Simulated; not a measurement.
# Magnetic order of RbFeF₃ against temperature

RbFeF₃ in the cubic space group Pm3̄m, a = 4.221 Å. Exchange couplings were calculated with the PBE+U functional (a plane-wave cutoff of 420 eV and 3 × 6 × 6 k-points for the magnetic cell of 10 atoms), with U = 4.5 eV on Fe d, in the antiferromagnetic state. A classical Heisenberg model with these couplings (pairs out to 4.2 Å, 768 spins in a periodic cell) was then sampled by Monte Carlo. The order parameter is 1 when all spins follow the pattern of the state that the couplings come from.

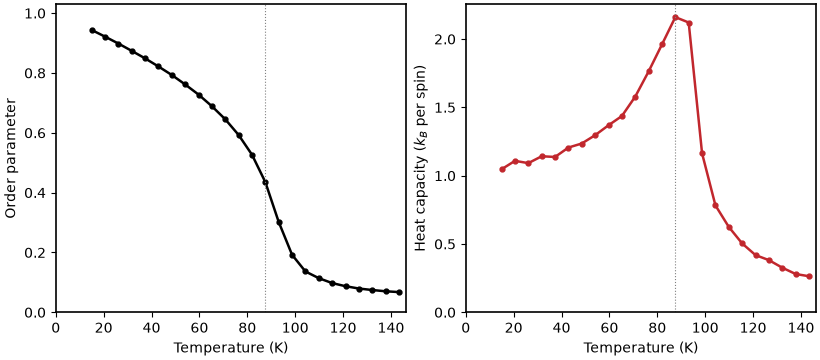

**At what temperature does the order melt in this model?** The heat capacity is highest at 88 K, and the order parameter falls through one half at 84 K.

**Mean-field theory with the same couplings gives 125 K. How far is that from the simulation, and why?** It lies 42 % above the peak. Mean-field theory leaves out fluctuations; the small cell also moves the peak down by a few per cent.

The heat capacity tends to about 1 k_B per spin at low temperature, as it must for classical spins; real, quantum spins freeze out and it goes to zero. In experiment too, the crystal is an antiferromagnet. The cell is a computed one from the Materials Project, not a measured one.

Measured cost: 16 min on 4 threads of Intel Xeon Platinum 8259CL at 2.50GHz (Skylake/Cascade Lake), shared host (SCF, exchange couplings and bands, from a saved state, PBE+U, spin-polarised, RbFeF3, 10 atoms, k-mesh 3×6×6, cutoff 420 eV). The earlier runs whose files it reads are not counted.
